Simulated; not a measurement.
# SiF+ (triplet): correlated methods under varied settings at distance Si1–F2 = 4.128 Å

Aim: run SiF+ (triplet) at one geometry under a spread of methods and options, and see what each costs and gives.

Program: an electronic-structure code, Gaussian basis. Level of theory: the settings change from run to run. These are calculated values, not measurements.

29 further runs of the same task are left out: 9 for a known fault of the program, 14 that didn't finish, 6 set aside as unsound or not needed.

**1. What is computed**

The geometry derives from a PBE0/def2-TZVP stationary point (not a proven minimum). One bond is set to the value named and the two fragments are kept rigid.

2 atoms, charge 1, spin multiplicity 3.

Atoms are counted from 1 here; the program's logs count them from 0.

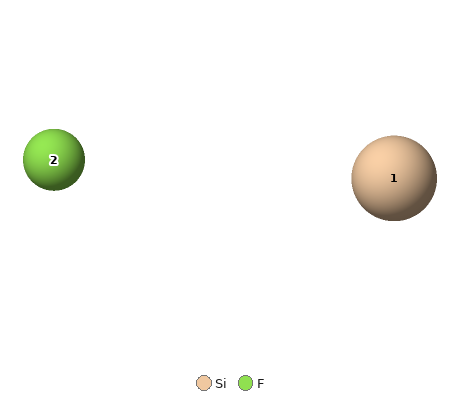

The structure; silicon light orange, fluorine green; atoms are numbered from 1 in the order of the file.

**2. CASCI(6,6)/6-31G***

Input file in.yaml:

```yaml
crystal:
  periodic: [false, false, false]
  atoms:
    - {symbol: Si, position_ang: [0.000000, 0.000000, 0.000000]}
    - {symbol: F, position_ang: [0.000000, 0.000000, 4.128000]}
basis:
  gaussian: {orbitals: "6-31G*"}
total_charge: 1
magnetization: {spin_polarized: false, initial_magnetization: 2}
correlation: {active_space: {window: {electrons: 6, orbitals: 6}, fixed_orbitals: true, states: [{multiplicity: 3, weights: [1, 1]}]}}
scf: {lower_state_search: off}
output: {forces: true}
```

Run with:

```sh
$ dft run in.yaml --threads 1 --pin off --events-out ev --progress --plain --max-ram 2393MiB
```

The program printed:

```text
Functional definition: HF
  name "HF"
  cite "Fock, Z. Phys. 61, 126 (1930) doi:10.1007/BF01340294"
  parent pbe
  exchange = exact_x
  correlation = 0
these checks for a lower state are left out or cut short: starts, cluster_reference, orbital_swaps, neighbouring_geometries, increment
454 factors; integrals over basis functions are off by at most 4.9e-8 eV
mean field evaluation 1: about -10530.7287 eV, gradient 7.7e1 eV
mean field evaluation 2: about -10530.7318 eV, gradient 7.7e1 eV
mean field evaluation 4: about -10531.6365 eV, gradient 7.6e1 eV
mean field evaluation 8: about -10555.4679 eV, gradient 7.1e0 eV
mean field evaluation 16: about -10555.5873 eV, gradient 1.4e-3 eV
mean field evaluation 32: about -10555.6036 eV, gradient 7.8e-2 eV
mean field evaluation 64: about -10555.6021 eV, gradient 6.6e-4 eV
mean field -10555.60473254 eV, -387.9113190749 hartree, gradient 5.7e-6 eV, S^2 2.000000; 3 other end points of the search recorded, 0 dependent functions left out
reference -10555.60473254 eV, -387.9113190749 hartree; 12, 10 occupied and 22, 24 virtual orbitals, 454 factors
state -10555.60504516 eV, -387.9113305635 hartree
state -10555.51840682 eV, -387.9081466634 hartree
the calculation of the forces begins
Total energy: -10555.56172599 eV, -387.9097386135 hartree
Atom 0 at     0.000000     0.000000     0.000000 Å, force     0.000000    -0.000000     0.058262 eV/Å
Atom 1 at     0.000000     0.000000     4.128000 Å, force    -0.000000     0.000000    -0.058262 eV/Å
Dipole moment:    -0.000000     0.000000    -1.593281 e Å
Checks for a lower state left out: starts, cluster_reference, orbital_swaps, neighbouring_geometries, increment
```

Wall time 0.57 s (1 thread of Arm Neoverse V2, shared host).

From the report: 112 determinants; active occupations (of the averaged states) 2.00, 1.50, 1.50, 1.00, 0.00, 0.00.

**3. HF/cc-pVDZ**

Input file in.yaml:

```yaml
crystal:
  periodic: [false, false, false]
  atoms:
    - {symbol: Si, position_ang: [0.000000, 0.000000, 0.000000]}
    - {symbol: F, position_ang: [0.000000, 0.000000, 4.128000]}
basis:
  gaussian: {orbitals: cc-pVDZ}
total_charge: 1
magnetization: {spin_polarized: true, initial_magnetization: 2}
hamiltonian: {xc: hf}
output: {orbitals: {seedname: orbitals}}
```

The command is unchanged.

The program printed, shortened:

```text
Functional definition: HF
  name "HF"
  cite "Fock, Z. Phys. 61, 126 (1930) doi:10.1007/BF01340294"
  parent pbe
[...]
313 factors; integrals over basis functions are off by at most 2.0e-4 eV
[...]
mean field -10556.54509296 eV, -387.9458766829 hartree, gradient 3.1e-6 eV, S^2 2.014622; 9 other end points of the search recorded, 0 dependent functions left out
reference -10556.54509296 eV, -387.9458766829 hartree; 12, 10 occupied and 20, 22 virtual orbitals, 313 factors
Total energy: -10556.54509296 eV, -387.9458766829 hartree
```

Wall time 0.66 s (1 thread of Arm Neoverse V2, shared host).

From the report: ⟨S²⟩ of the determinant 2.015 (pure triplet: 2.00).

**4. CISD/aug-cc-pVDZ**

Input file in.yaml:

```yaml
crystal:
  periodic: [false, false, false]
  atoms:
    - {symbol: Si, position_ang: [0.000000, 0.000000, 0.000000]}
    - {symbol: F, position_ang: [0.000000, 0.000000, 4.128000]}
basis:
  gaussian: {orbitals: aug-cc-pVDZ, fitting: {mean_field: def2-universal-jkfit}}
total_charge: 1
magnetization: {spin_polarized: false, initial_magnetization: 2}
correlation: {active_space: {ras: {orbitals: [4, 2, 38], electrons: 10, max_holes: 2, max_particles: 2}, fixed_orbitals: true}}
output: {forces: true}
```

Same command.

The program printed, shortened:

```text
Functional definition: HF
  name "HF"
  cite "Fock, Z. Phys. 61, 126 (1930) doi:10.1007/BF01340294"
  parent pbe
[...]
205 factors; integrals over basis functions are off by at most 2.3e-1 eV
[...]
mean field -10556.48991511 eV, -387.9438489344 hartree, gradient 2.8e-9 eV, S^2 2.000000; 23 other end points of the search recorded, 0 dependent functions left out
reference -10556.48991511 eV, -387.9438489344 hartree; 12, 10 occupied and 38, 40 virtual orbitals, 205 factors
state -10562.33812215 eV, -388.1587665792 hartree
[...]
Total energy: -10562.33812215 eV, -388.1587665792 hartree
Atom 0 at     0.000000     0.000000     0.000000 Å, force     0.000000    -0.000000     0.042419 eV/Å
Atom 1 at     0.000000     0.000000     4.128000 Å, force    -0.000000     0.000000    -0.042419 eV/Å
Dipole moment:    -0.000000    -0.000000    -1.580008 e Å
```

It took 3.5 s on 1 thread of Arm Neoverse V2, shared host.

From the report: 57,052 determinants.

**5. CCSD on UHF/def2-mTZVP**

Input file in.yaml:

```yaml
crystal:
  periodic: [false, false, false]
  atoms:
    - {symbol: Si, position_ang: [0.000000, 0.000000, 0.000000]}
    - {symbol: F, position_ang: [0.000000, 0.000000, 4.128000]}
basis:
  gaussian: {orbitals: def2-mTZVP}
total_charge: 1
magnetization: {spin_polarized: true, initial_magnetization: 2}
correlation: {method: ccsd, electrons: valence}
accuracy: high
scf: {omitted_lower_state_checks: [cluster_reference]}
```

Same command.

The program printed, shortened:

```text
Functional definition: HF
  name "HF"
  cite "Fock, Z. Phys. 61, 126 (1930) doi:10.1007/BF01340294"
  parent pbe
[...]
556 factors; integrals over basis functions are off by at most 9.7e-9 eV
[...]
mean field -10557.45660181 eV, -387.9793740153 hartree, gradient 2.1e-8 eV, S^2 2.010265; 26 other end points of the search recorded, 0 dependent functions left out
6 core orbitals not correlated: weight in the atoms' cores, before any rotation towards them, 1.000 or more for the frozen orbitals, at most 0.000 for the correlated occupied ones
reference -10557.45660181 eV, -387.9793740153 hartree; 6, 4 occupied and 29, 31 virtual orbitals, 556 factors
second order -4.90299138 eV of doubles, -0.00000000 eV of singles
cycle   1  -5.36003520 eV  change   -4.6e-1 eV  update   6.1e-2
[...]
cycle  34  -5.61648247 eV  change  -6.5e-11 eV  update   1.2e-9
Total energy: -10563.07308427 eV, -388.1857759390 hartree
Checks for a lower state left out: cluster_reference
```

Run time: 2.9 s. Hardware: 1 thread of Arm Neoverse V2, shared host.

From the report: ⟨S²⟩ of the determinant 2.010 (pure triplet: 2.00); correlation -5.6165 eV; T1 0.009; largest double amplitude 0.11.

**6. CCSD(T)/6-31G**

Input file in.yaml:

```yaml
crystal:
  periodic: [false, false, false]
  atoms:
    - {symbol: Si, position_ang: [0.000000, 0.000000, 0.000000]}
    - {symbol: F, position_ang: [0.000000, 0.000000, 4.128000]}
basis:
  gaussian: {orbitals: 6-31G}
total_charge: 1
magnetization: {spin_polarized: false, initial_magnetization: 2}
hamiltonian: {xc: {name: PBE}}
correlation: {method: ccsd_t, electrons: all}
scf: {omitted_lower_state_checks: [cluster_reference]}
```

Launched as before.

The program printed, shortened:

```text
Functional definition: PBE
  name "PBE"
  cite "Perdew, Burke & Ernzerhof, Phys. Rev. Lett. 77, 3865 (1996) doi:10.1103/PhysRevLett.77.3865"
  parent pbe
[...]
215 factors; integrals over basis functions are off by at most 3.8e-4 eV
[...]
mean field -10571.95123517 eV, -388.5120419665 hartree, gradient 6.7e-10 eV, S^2 2.000000; 22 other end points of the search recorded, 0 dependent functions left out
reference -10555.35570963 eV, -387.9021676518 hartree; 12, 10 occupied and 10, 12 virtual orbitals, 215 factors
second order -2.81636117 eV of doubles, -0.16056628 eV of singles
cycle   1  -3.24677156 eV  change   -2.7e-1 eV  update   5.7e-2
[...]
cycle  14  -3.46298781 eV  change   -1.2e-5 eV  update   1.4e-5
perturbative correction -0.01891304 eV, -0.0006950413 hartree
Total energy: -10558.83761048 eV, -388.0301251478 hartree
Checks for a lower state left out: cluster_reference
```

Wall time 11 s (1 thread of Arm Neoverse V2, shared host).

From the report: correlation -3.4819 eV; T1 0.014; largest double amplitude 0.11. The orbitals are Kohn-Sham ones, so correlation energy and T1 don't compare with those on Hartree-Fock orbitals.

**7. BCCD(T) on UHF/6-31G**

Input file in.yaml:

```yaml
crystal:
  periodic: [false, false, false]
  atoms:
    - {symbol: Si, position_ang: [0.000000, 0.000000, 0.000000]}
    - {symbol: F, position_ang: [0.000000, 0.000000, 4.128000]}
basis:
  gaussian: {orbitals: 6-31G}
total_charge: 1
magnetization: {spin_polarized: true, initial_magnetization: 2}
hamiltonian: {pseudopotentials: {relativity: scalar}}
correlation: {method: bccd_t, electrons: outside_noble_gas}
accuracy: high
output: {forces: true}
```

The command is unchanged.

The program printed, shortened:

```text
Functional definition: HF
  name "HF"
  cite "Fock, Z. Phys. 61, 126 (1930) doi:10.1007/BF01340294"
  parent pbe
[...]
360 factors; integrals over basis functions are off by at most 3.5e-9 eV
[...]
mean field -10572.61036203 eV, -388.5362644318 hartree, gradient 2.5e-8 eV, S^2 2.000999; 30 other end points of the search recorded, 0 dependent functions left out
determinant -10572.61036203 eV, -388.5362644318 hartree, with singles and doubles -10575.75809637 eV, -388.6519415353 hartree
determinant -10572.61034563 eV, -388.5362638292 hartree, with singles and doubles -10575.75807991 eV, -388.6519409305 hartree
determinant -10572.60781488 eV, -388.5361708259 hartree, with singles and doubles -10575.75548469 eV, -388.6518455578 hartree
determinant -10572.60779805 eV, -388.5361702073 hartree, with singles and doubles -10575.75546717 eV, -388.6518449140 hartree
[...]
determinant -10572.53806348 eV, -388.5336075091 hartree, with singles and doubles -10575.68137005 eV, -388.6491218949 hartree
6 core orbitals not correlated: weight in the atoms' cores, before any rotation towards them, 1.000 or more for the frozen orbitals, at most 0.000 for the correlated occupied ones
reference -10572.61036203 eV, -388.5362644318 hartree; 6, 4 occupied and 10, 12 virtual orbitals, 360 factors
second order -2.64552576 eV of doubles, -0.00000000 eV of singles
cycle   1  -3.14629849 eV  change    1.8e-3 eV  update   2.4e-3
[...]
cycle  31  -3.14491765 eV  change   2.6e-11 eV  update   1.1e-9
perturbative correction -0.01740372 eV, -0.0006395750 hartree
[...]
Total energy: -10575.77268340 eV, -388.6524775987 hartree
Relativity: scalar
Atom 0 at     0.000000     0.000000     0.000000 Å, force     0.000000     0.000000     0.068800 eV/Å
Atom 1 at     0.000000     0.000000     4.128000 Å, force    -0.000000    -0.000000    -0.068800 eV/Å
Dipole moment:    -0.000000     0.000000    -1.598535 e Å
```

It took 3.3 s on 1 thread of Arm Neoverse V2, shared host.

From the report: ⟨S²⟩ of the determinant 2.001 (pure triplet: 2.00); correlation -3.1623 eV; largest double amplitude 0.11.

**8. CCSD(T) on UHF/pcseg-2**

Input file in.yaml:

```yaml
crystal:
  periodic: [false, false, false]
  atoms:
    - {symbol: Si, position_ang: [0.000000, 0.000000, 0.000000]}
    - {symbol: F, position_ang: [0.000000, 0.000000, 4.128000]}
basis:
  gaussian: {orbitals: pcseg-2, fitting: {mean_field: def2-universal-jkfit}}
total_charge: 1
magnetization: {spin_polarized: true, initial_magnetization: 2}
correlation: {method: ccsd_t, electrons: valence}
accuracy: high
scf: {lower_state_search: full}
```

Launched as before.

The program printed, shortened:

```text
Functional definition: HF
  name "HF"
  cite "Fock, Z. Phys. 61, 126 (1930) doi:10.1007/BF01340294"
  parent pbe
[...]
205 factors; integrals over basis functions are off by at most 7.9e-1 eV
[...]
mean field -10557.34379596 eV, -387.9752284767 hartree, gradient 1.6e-8 eV, S^2 2.014750; 32 other end points of the search recorded, 0 dependent functions left out
determinant -10557.34379596 eV, -387.9752284767 hartree, with singles and doubles -10564.40832049 eV, -388.2348449648 hartree
determinant -10557.34104132 eV, -387.9751272459 hartree, with singles and doubles -10564.40622485 eV, -388.2347679516 hartree
determinant -10557.32718599 eV, -387.9746180718 hartree, with singles and doubles -10564.39332797 eV, -388.2342939998 hartree
determinant -10557.28415708 eV, -387.9730367884 hartree, with singles and doubles -10564.34844859 eV, -388.2326447130 hartree
[...]
determinant -10557.32718599 eV, -387.9746180718 hartree, with singles and doubles -10564.38600166 eV, -388.2340247631 hartree
determinant -10557.28415708 eV, -387.9730367884 hartree, with singles and doubles -10564.34104532 eV, -388.2323726481 hartree
determinant -10557.27467016 eV, -387.9726881506 hartree, with singles and doubles -10564.33188629 eV, -388.2320360596 hartree
6 core orbitals not correlated: weight in the atoms' cores, before any rotation towards them, 1.000 or more for the frozen orbitals, at most 0.000 for the correlated occupied ones
reference -10557.34379596 eV, -387.9752284767 hartree; 6, 4 occupied and 52, 54 virtual orbitals, 205 factors
second order -6.28121348 eV of doubles, -0.00000000 eV of singles
cycle   1  -7.05781816 eV  change   -1.7e-7 eV  update   3.8e-6
[...]
cycle  19  -7.05781748 eV  change  -8.9e-10 eV  update  7.2e-10
perturbative correction -0.11814766 eV, -0.0043418465 hartree
Total energy: -10564.51976110 eV, -388.2389403316 hartree
```

Wall time 17 s (1 thread of Arm Neoverse V2, shared host).

From the report: ⟨S²⟩ of the determinant 2.015 (pure triplet: 2.00); correlation -7.1760 eV; T1 0.009; largest double amplitude 0.10.

**9. The runs in one table**

```csv
level,correlated,functions,energy (eV),time
"CASCI(6,6)/6-31G* (mean of several states)",,34,-10555.5617,0.57 s
HF/cc-pVDZ,,32,-10556.5451,0.66 s
CISD/aug-cc-pVDZ,outside noble gas,50,-10562.3381,3.5 s
CCSD on UHF/def2-mTZVP,valence,41,-10563.0731,2.9 s
CCSD(T)/6-31G (on PBE orbitals),all,22,-10558.8376,11 s
BCCD(T) on UHF/6-31G (relativity set),outside noble gas,22,-10575.7727,3.3 s
CCSD(T) on UHF/pcseg-2,valence,64,-10564.5198,17 s
```

**10. Outcome**

```
quantity                                               value
    runs                                                   7
quickest  CASCI(6,6)/6-31G* (mean of several states), 0.57 s
 slowest                        CCSD(T) on UHF/pcseg-2, 17 s
```

In words: Total energies in different bases, with other cores or another treatment of relativity can't be set against each other. CCSD(T) on UHF/pcseg-2 took 30 times as long as CASCI(6,6)/6-31G* (mean of several states); the jobs differ in more than the method.
